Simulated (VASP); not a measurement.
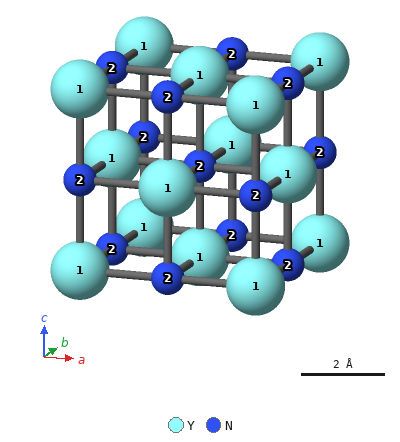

**Figure 1.** The input geometry (ball-and-stick view of the cell 4 times as large as that of the calculation, set on its symmetry axes, seen slightly off an axis; atoms are numbered from 1 in the order of the input).

Density-of-states run of YN (part 1 of 2)

System: YN (Fm-3m, 2 atoms in the cell).
Method: Kohn-Sham DFT of a periodic cell, r2SCAN, spin-orbit coupling, VASP PAW PBE potentials, recommended, release 54, no spin polarisation (VASP 6.6.1).

The structure derives from an entry of the Crystallography Open Database. The geometry was changed: volume scaled by 0.8.

INCAR
```
SYSTEM = YN
PREC = Accurate
ENCUT = 520
EDIFF = 1E-6
ISMEAR = 0
SIGMA = 0.01
LREAL = .False.
LASPH = .True.
NELM = 100
ALGO = Normal
ISIF = 2
LWAVE = .False.
LCHARG = .False.
MAGMOM = 0 0 0 0 0 0
LORBIT = 10
LSORBIT = .True.
GGA_COMPAT = .False.
LMAXMIX = 4
METAGGA = R2SCAN
LMIXTAU = .True.
NEDOS = 1001
```

KPOINTS
```
regular mesh
0
Gamma
  2 2 2
  0 0 0
```

POSCAR
```
YN
1.0
    0.0000000000      2.2637028742      2.2637028742
    2.2637028742      0.0000000000      2.2637028742
    2.2637028742      2.2637028742      0.0000000000
Y N
1 1
Cartesian
    0.0000000000      0.0000000000      0.0000000000
    2.2637028742      2.2637028742      2.2637028742
```

Launch command:
```bash
cat potpaw_PBE.54/Y_sv/POTCAR potpaw_PBE.54/N/POTCAR > POTCAR
mpirun -np 1 vasp_ncl > vasp.out
```

OSZICAR
```
N       E                     dE             d eps       ncg     rms          rms(c)
DAV:   1     0.514725272741E+02    0.51473E+02   -0.85716E+03   144   0.141E+03
DAV:   2    -0.355132446947E+02   -0.86986E+02   -0.80665E+02   168   0.320E+02
DAV:   3    -0.403833858971E+02   -0.48701E+01   -0.44878E+01   240   0.581E+01
DAV:   4    -0.405420941029E+02   -0.15871E+00   -0.15865E+00   184   0.777E+00
DAV:   5    -0.405436374473E+02   -0.15433E-02   -0.15432E-02   176   0.772E-01    0.545E+01
DAV:   6    -0.306537450781E+02    0.98899E+01   -0.12865E+01   176   0.329E+01    0.469E+01
DAV:   7    -0.313481082730E+02   -0.69436E+00   -0.80340E-01   168   0.879E+00    0.310E+01
DAV:   8    -0.322819145633E+02   -0.93381E+00   -0.44177E+00   160   0.155E+01    0.864E+00
DAV:   9    -0.311963306399E+02    0.10856E+01   -0.23843E+00   152   0.110E+01    0.721E+00
DAV:  10    -0.312896159922E+02   -0.93285E-01   -0.98702E-02   160   0.345E+00    0.701E+00
DAV:  11    -0.312738570183E+02    0.15759E-01   -0.46750E-03   168   0.576E-01    0.639E+00
DAV:  12    -0.312904864039E+02   -0.16629E-01   -0.92897E-02   192   0.184E+00    0.457E+00
DAV:  13    -0.312259946218E+02    0.64492E-01   -0.23751E-02   160   0.174E+00    0.363E+00
DAV:  14    -0.312386075572E+02   -0.12613E-01   -0.74046E-03   144   0.104E+00    0.238E+00
DAV:  15    -0.312383528697E+02    0.25469E-03   -0.71705E-05   192   0.108E-01    0.244E+00
DAV:  16    -0.312393434470E+02   -0.99058E-03   -0.30495E-04   152   0.133E-01    0.164E+00
DAV:  17    -0.312552935088E+02   -0.15950E-01   -0.71890E-03   168   0.542E-01    0.629E+00
DAV:  18    -0.312410854734E+02    0.14208E-01   -0.11153E-02   168   0.724E-01    0.302E+00
DAV:  19    -0.312444199120E+02   -0.33344E-02   -0.66919E-03   152   0.582E-01    0.414E+00
DAV:  20    -0.312411148117E+02    0.33051E-02   -0.44216E-03   152   0.485E-01    0.293E+00
DAV:  21    -0.312413300338E+02   -0.21522E-03   -0.27100E-03   152   0.398E-01    0.785E-01
DAV:  22    -0.312408605152E+02    0.46952E-03   -0.16132E-04   152   0.164E-01    0.747E-01
DAV:  23    -0.312402796923E+02    0.58082E-03   -0.69190E-05   224   0.742E-02    0.782E-01
DAV:  24    -0.312395011799E+02    0.77851E-03   -0.27058E-04   168   0.127E-01    0.385E-01
DAV:  25    -0.312394702230E+02    0.30957E-04   -0.24245E-05   176   0.598E-02    0.325E-01
DAV:  26    -0.312395155670E+02   -0.45344E-04   -0.41277E-05   128   0.403E-02    0.411E-01
DAV:  27    -0.312393912137E+02    0.12435E-03   -0.34337E-05   168   0.614E-02    0.124E-01
DAV:  28    -0.312394366797E+02   -0.45466E-04   -0.18883E-05   168   0.402E-02    0.239E-01
DAV:  29    -0.312393958239E+02    0.40856E-04   -0.93961E-06   136   0.279E-02    0.581E-02
DAV:  30    -0.312394152903E+02   -0.19466E-04   -0.24686E-06   144   0.178E-02    0.636E-02
DAV:  31    -0.312394110359E+02    0.42544E-05   -0.94514E-07   120   0.804E-03    0.262E-02
DAV:  32    -0.312394173574E+02   -0.63214E-05   -0.12775E-07    72   0.538E-03    0.102E-02
DAV:  33    -0.312394187749E+02   -0.14175E-05   -0.14028E-08    72   0.155E-03    0.748E-03
DAV:  34    -0.312394184501E+02    0.32487E-06   -0.22093E-08    72   0.113E-03
   1 F= -.31239418E+02 E0= -.31237960E+02  d E =-.291636E-02  mag=     0.0000    -0.0000    -0.0000
```

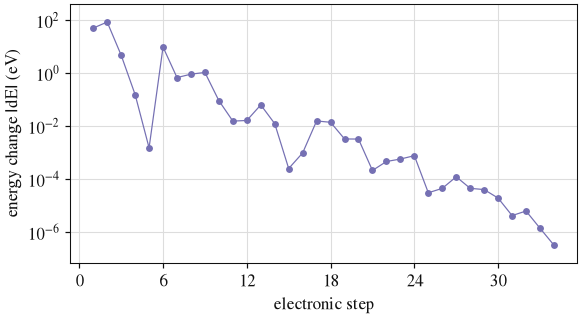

**Figure 2.** Convergence of the self-consistent field: energy change |dE| against the electronic step. It takes 34 electronic steps. The density is held fixed in the first few steps, and dE rises again when its update begins.

Parts of OUTCAR
```
SYSTEM = YN
   PREC = Accurate
   ENCUT = 520
   EDIFF = 1E-6
   ISMEAR = 0
   LREAL = .False.
   LASPH = .True.
   NELM = 100
   ISIF = 2
   LORBIT = 10
   LSORBIT = .True.
   METAGGA = R2SCAN

 ion  position               nearest neighbor table
   1  0.000  0.000  0.000-   2 2.26   2 2.26   2 2.26   2 2.26   2 2.26   2 2.26
   2  0.500  0.500  0.500-   1 2.26   1 2.26   1 2.26   1 2.26   1 2.26   1 2.26

  LATTYP: Found a face centered cubic cell.
 ALAT       =     4.5274057484

  Lattice vectors:

 A1 = (   0.0000000000,   2.2637028742,   2.2637028742)
 A2 = (   2.2637028742,   0.0000000000,   2.2637028742)
 A3 = (   2.2637028742,   2.2637028742,   0.0000000000)

Analysis of symmetry for initial positions (statically):
=====================================================================
 Subroutine PRICEL returns:
 Original cell was already a primitive cell.

 Routine SETGRP: Setting up the symmetry group for a
 face centered cubic supercell.

 Subroutine GETGRP returns: Found 48 space group operations
 (whereof 48 operations were pure point group operations)
 out of a pool of 48 trial point group operations.

The static configuration has the point symmetry O_h .

Analysis of symmetry for dynamics (positions and initial velocities):
=====================================================================
 Subroutine PRICEL returns:
 Original cell was already a primitive cell.

 Routine SETGRP: Setting up the symmetry group for a
 face centered cubic supercell.

 Subroutine GETGRP returns: Found 48 space group operations
 (whereof 48 operations were pure point group operations)
 out of a pool of 48 trial point group operations.

The dynamic configuration has the point symmetry O_h .

Analysis of structural, dynamic, and magnetic symmetry:
=====================================================================
 Subroutine PRICEL returns:
 Original cell was already a primitive cell.

 Routine SETGRP: Setting up the symmetry group for a
 face centered cubic supercell.

 Subroutine GETGRP returns: Found 48 space group operations
 (whereof 48 operations were pure point group operations)
 out of a pool of 48 trial point group operations.

The overall configuration has the point symmetry O_h .

 Subroutine INISYM returns: Found 48 space group operations
 (whereof 48 operations are pure point group operations),
 and found     1 'primitive' translations

----------------------------------------------------------------------------------------

                                     Primitive cell

  volume of cell :      23.2000

  direct lattice vectors                    reciprocal lattice vectors
     0.000000000  2.263702874  2.263702874    -0.220877044  0.220877044  0.220877044
     2.263702874  0.000000000  2.263702874     0.220877044 -0.220877044  0.220877044
     2.263702874  2.263702874  0.000000000     0.220877044  0.220877044 -0.220877044

  length of vectors
     3.201359306  3.201359306  3.201359306     0.382570263  0.382570263  0.382570263

  position of ions in fractional coordinates (direct lattice)
     0.000000000  0.000000000  0.000000000
     0.500000000  0.500000000  0.500000000

  ion indices of the primitive-cell ions
   primitive index   ion index
                 1           1
                 2           2

----------------------------------------------------------------------------------------

 KPOINTS: regular mesh

Automatic generation of k-mesh.
 Grid dimensions read from file:
 generate k-points for:    2    2    2

 Generating k-lattice:

  Cartesian coordinates                     Fractional coordinates (reciprocal lattice)
    -0.110438522  0.110438522  0.110438522     0.500000000  0.000000000  0.000000000
     0.110438522 -0.110438522  0.110438522     0.000000000  0.500000000  0.000000000
     0.110438522  0.110438522 -0.110438522     0.000000000  0.000000000  0.500000000

  Length of vectors
     0.191285131  0.191285131  0.191285131

  Shift w.r.t. Gamma in fractional coordinates (k-lattice)
     0.000000000  0.000000000  0.000000000

 Subroutine IBZKPT returns following result:
 ===========================================

 Found      3 irreducible k-points:

 Following reciprocal coordinates:
            Coordinates               Weight
  0.000000  0.000000  0.000000      1.000000
  0.500000  0.000000  0.000000      4.000000
  0.500000  0.500000  0.000000      3.000000
   k-points           NKPTS =      3   k-points in BZ     NKDIM =      3   number of bands    NBANDS=     24
   number of dos      NEDOS =   1001   number of ions     NIONS =      2
   total plane-waves  NPLWV =  13824
   dimension x,y,z NGX =    24 NGY =   24 NGZ =   24
   dimension x,y,z NGXF=    48 NGYF=   48 NGZF=   48
   ions per type =               1   1
   NGX,Y,Z   is equivalent  to a cutoff of  12.46, 12.46, 12.46 a.u.
   NGXF,Y,Z  is equivalent  to a cutoff of  24.93, 24.93, 24.93 a.u.
 SYSTEM =  YN
   PREC   = accura    normal or accurate (medium, high low for compatibility)
   ISTART =      0    job   : 0-new  1-cont  2-samecut
   ICHARG =      2    charge: 1-file 2-atom 10-const
   ISPIN  =      1    spin polarized calculation?
   LNONCOLLINEAR =      T non collinear calculations
   LSORBIT =      T    spin-orbit coupling
   LASPH  =      T    aspherical Exc in radial PAW
   ENCUT  =  520.0 eV  38.22 Ry    6.18 a.u.   5.95  5.95  5.95*2*pi/ulx,y,z
   NELM   =    100;   NELMIN=  2; NELMDL= -5     # of ELM steps
   EDIFF  = 0.1E-05   stopping-criterion for ELM
   LREAL  =      F    real-space projection
   EDIFFG = 0.1E-04   stopping-criterion for IOM
   NSW    =      0    number of steps for IOM
   IBRION =     -1    ionic relax: 0-MD 1-quasi-New 2-CG
   NFREE  =      0    steps in history (QN), initial steepest desc. (CG)
   ISIF   =      2    stress and relaxation
   ISYM   =      2    0-nonsym 1-usesym 2-fastsym
   POTIM  = 0.5000    time-step for ionic-motion
   TEBEG  =    0.0;   TEEND  =   0.0 temperature during run
   PSTRESS=    0.0 pullay stress
   NELECT =      16.0000    total number of electrons
   NUPDOWN=      -1.0000    fix difference up-down
   EMIN   =  10.00;   EMAX   =-10.00  energy-range for DOS
   EFERMI =   0.00;   METHOD = LEGACY
   ISMEAR =     0;   SIGMA  =   0.01  broadening in eV -4-tet -1-fermi 0-gaus
   EFERMI_NEDOS =   21; number of points for ismear=-14 and -15
   IALGO  =     38    algorithm
   IMIX   =      4    mixing-type and parameters
     AMIX     =   0.40;   BMIX     =  1.00
     AMIX_MAG =   1.60;   BMIX_MAG =  1.00
  volume/ion in A,a.u.               =      11.60        78.28
  Fermi-wavevector in a.u.,A,eV,Ry     =   1.446390  2.733281 28.463986  2.092044
  Thomas-Fermi vector in A             =   2.564464
   LORBIT       =     10    0 simple, 1 ext, 2 COOP (PROOUT), +10 PAW based schemes
   METAGGA = R2SCAN    functional components
   LHFCALC =     F    Hartree Fock is set to
   AEXX    =    0.0000 exact exchange contribution
   IVDW    =     0    specifies the selected vdW correction
   LEPSILON=     F    determine dielectric tensor
   LRPA    =     F    only Hartree local field effects (RPA)
 Gauss-broadening in eV      SIGMA  =   0.01
  energy-cutoff  :      520.00
```
